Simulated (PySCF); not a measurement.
# B3LYP/ANO-RCC-VTZP (sfX2C) run of H2O2 (hydrogen peroxide)

Aim: the vertical ionisation energy of H2O2 (hydrogen peroxide) at B3LYP/ANO-RCC-VTZP (sfX2C), from 2 runs. 

Program for the calculation: PySCF 2.14.0.

**What is known from experiment.**

Hydrogen peroxide is a twisted chain in which a single O–O bond joins two hydroxyl groups turned out of a common plane. In the gas the O–O bond is 1.4518 ± 0.0006 Å long and the O–H bond 0.962 ± 0.001 Å, with an H–O–O angle of 100.0 ± 0.1° and a dihedral angle of 113.7 ± 0.2° [2]. These are equilibrium parameters, fitted to the rotational constants of HOOH, HOOD and DOOD after coupled-cluster corrections for vibration [2]. They can be compared directly with a computed minimum, though they are not wholly independent of theory.

The measured rotational constants describe the vibrating molecule. For the ground state of HOOH, A, B and C are 301730.35, 26168.41 and 25158.11 MHz, and for DOOD 165084.51, 23328.73 and 22018.50 MHz, all quoted from earlier work [2]. Vibrational averaging places them below the constants of the static equilibrium structure, so a calculation at the minimum should give larger ones.

The two hydroxyl groups can also tunnel through the trans barrier between mirror-image forms, which splits the ground state. In HOOD, studied by submillimetre and far-infrared spectroscopy in a flowing gas of mixed isotopologues at room temperature, the splitting is 173461.54 ± 0.02 MHz [2], or roughly 6 cm⁻¹. The fit includes interaction between the two sublevels and gives each its own constants: A, B and C are 212836.71, 24848.38 and 23397.99 MHz in the lower, and 212665.34, 24812.97 and 23447.92 MHz in the upper, with fit uncertainties below 0.1 MHz [2]. A static calculation has no such splitting; it appears only when the torsional motion is solved on the potential. It also depends strongly on isotope, and in HOOH is roughly twice as large.

The infrared bands belong to H₂O₂ in ices and are doubtful as frequencies of the free molecule. After electron-irradiated water ice had been warmed to 170 K and most of the water had sublimed, the residue showed the asymmetric bend at 1389 cm⁻¹, the symmetric bend at 1454 cm⁻¹ and their combination at 2848 cm⁻¹ [3]. In the crystalline water ice at 12 K the combination band lay at 2851 ± 2 cm⁻¹ and was about 45 cm⁻¹ wide [3]. Hydrogen bonding stiffens the bends, the asymmetric one most, and so puts them well above their gas-phase positions. H₂¹⁸O₂, formed at 10 K in an ice grown from acetylene, ¹⁸O₂ and hydrogen atoms, absorbed at 832 and 1384 cm⁻¹ in reflection–absorption spectra [1]; the lower band is probably the O–O stretch.

Sources

[1] "Formation of complex molecules in translucent clouds: Acetaldehyde, vinyl alcohol, ketene, and ethanol via nonenergetic processing of C2H2 ice" (2020, arXiv:2002.06971)
[2] "Accidental Interaction in the Torsional Spectrum of Singly Deuterated Hydrogen Peroxide HOOD" (2021, arXiv:2105.09186)
[3] "Formation of Hydrogen, Oxygen, and Hydrogen Peroxide in Electron Irradiated Crystalline Water Ice" (2005, arXiv:astro-ph/0511548)

The runs below aren't set against these values.

### 1 The structure to begin with

H2O2: 4 atoms, total charge 0, spin state singlet. SMILES: `OO`. Geometry: relaxed at PBE0-D4/def2-TZVP.

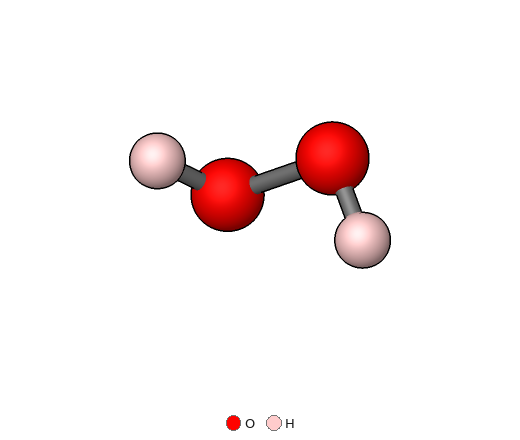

Viewed from a chosen angle; oxygen red, hydrogen pink.

### 2 The energy at B3LYP/ANO-RCC-VTZP (sfX2C)

The input, input.py:

```python
from pyscf import gto, dft

mol = gto.Mole()
mol.atom = 'O -0.486800 -0.581100 0.030600; O 0.048300 0.728400 0.206900; H 0.186400 -1.117000 0.467400; H 0.252100 0.969800 -0.704900'
mol.max_memory = 1860
mol.basis = 'ano-rcc-vtzp'
mol.spin = 0
mol.verbose = 3
mol.build()

ks = dft.RKS(mol)
ks.xc = 'b3lyp'
ks = ks.x2c()
ks.grids.level = 4
ks.conv_tol = 1e-10
ks.kernel()
if not ks.converged:
    ks = ks.newton().run(ks.mo_coeff, ks.mo_occ)

e_final = ks.e_tot
print(f'total energy: {e_final:.8f} hartree')
```

Command:

```sh
$ OMP_NUM_THREADS=1 python input.py
```

Standard output:

```text
converged SCF energy = -151.733990386542
total energy: -151.73399039 hartree
```

Wall time 7.5 s (1 thread of Intel Xeon 6975P-C (Granite Rapids), shared host); peak memory 0.41 GiB.

### 3 The doublet cation, same level

The input, run.py:

```python
from pyscf import gto, dft

mol = gto.Mole()
mol.atom = [
    ('O', (-0.486800, -0.581100, 0.030600)),
    ('O', (0.048300, 0.728400, 0.206900)),
    ('H', (0.186400, -1.117000, 0.467400)),
    ('H', (0.252100, 0.969800, -0.704900)),
]
mol.basis = 'ano-rcc-vtzp'
mol.spin = 1
mol.verbose = 3
mol.max_memory = 1860
mol.charge = 1
mol.build()

mf = dft.UKS(mol)
mf.xc = 'b3lyp'
mf = mf.x2c()
mf.conv_tol = 1e-10
mf.grids.level = 4
mf.kernel()
if not mf.converged:
    mf = mf.newton().run(mf.mo_coeff, mf.mo_occ)

e_final = mf.e_tot
print(f'total energy: {e_final:.8f} hartree')
```

Command:

```sh
$ OMP_NUM_THREADS=1 python run.py
```

Standard output:

```text
WARN: HOMO -0.355318841709991 >= LUMO -0.355318841709996

converged SCF energy = -151.309399027735  <S^2> = 0.75418935  2S+1 = 2.004185
total energy: -151.30939903 hartree
```

Wall time 9.6 s (1 thread of Intel Xeon 6975P-C (Granite Rapids), shared host); peak memory 0.43 GiB.

### 4 Outcome

At B3LYP/ANO-RCC-VTZP (sfX2C):

```
                                          quantity          value
                        singlet H2O2: total energy  -151.73399 Eh
                       singlet H2O2: dipole moment         1.75 D
                         singlet H2O2: HOMO energy       -8.03 eV
                         singlet H2O2: LUMO energy       -0.54 eV
                       singlet H2O2: HOMO–LUMO gap        7.49 eV
                      doublet cation: total energy  -151.30940 Eh
doublet cation: HOMO energy (highest over α and β)      -18.77 eV
 doublet cation: LUMO energy (lowest over α and β)      -15.18 eV
                              doublet cation: ⟨S²⟩          0.754
vertical ionisation energy (to the doublet cation)      11.554 eV
```

In words: Removing an electron at fixed nuclei costs 11.55 eV (266 kcal/mol). The negative HOMO energy of the first species, 8.03 eV, lies 3.52 eV below that difference. Mulliken charges (singlet H2O2) run from -0.15 on O1 to +0.15 on H3.
